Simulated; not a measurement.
# ZnO: electron bands

Zincite (ZnO), hexagonal, space group P6₃mc (No. 186), with a = 3.249 Å and c = 5.206 Å. The plot shows bands taken from a PBE calculation with spin–orbit coupling by the program (a plane-wave cutoff of 420 eV and 9 × 9 × 6 k-points). Dots are the computed points. Zero is the top of the valence band.

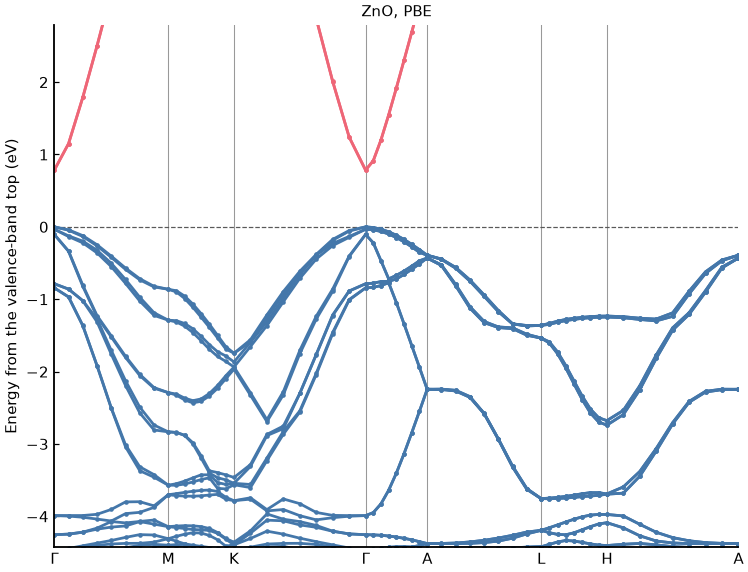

Both band edges lie at Γ on this path. The smallest gap on the path, 0.78 eV, is a vertical one to within 0.01 eV. Gaps from PBE tend to fall short of measured ones, often by a third or more.

```
point  highest filled (eV)  lowest empty (eV)  difference (eV)
    Γ                 0.00               0.78             0.78
    M                −0.86               5.77             6.63
    K                −1.75               7.67             9.41
    A                −0.39               3.45             3.84
    L                −1.36               5.72             7.08
    H                −1.23               7.99             9.22
```

Some of these levels lie outside the frame of the plot.

Run times and hardware (PBE, spin-orbit, ZnO, 4 atoms, k-mesh 9×9×6, cutoff 420 eV), all on 4 threads of Arm Neoverse V2, shared host:

| run | dense mesh | wall time |
| --- | --- | --- |
| SCF | – | 7.5 s |
| SCF, dense-mesh levels and bands, from a saved state | 18×18×10 | 40 s |
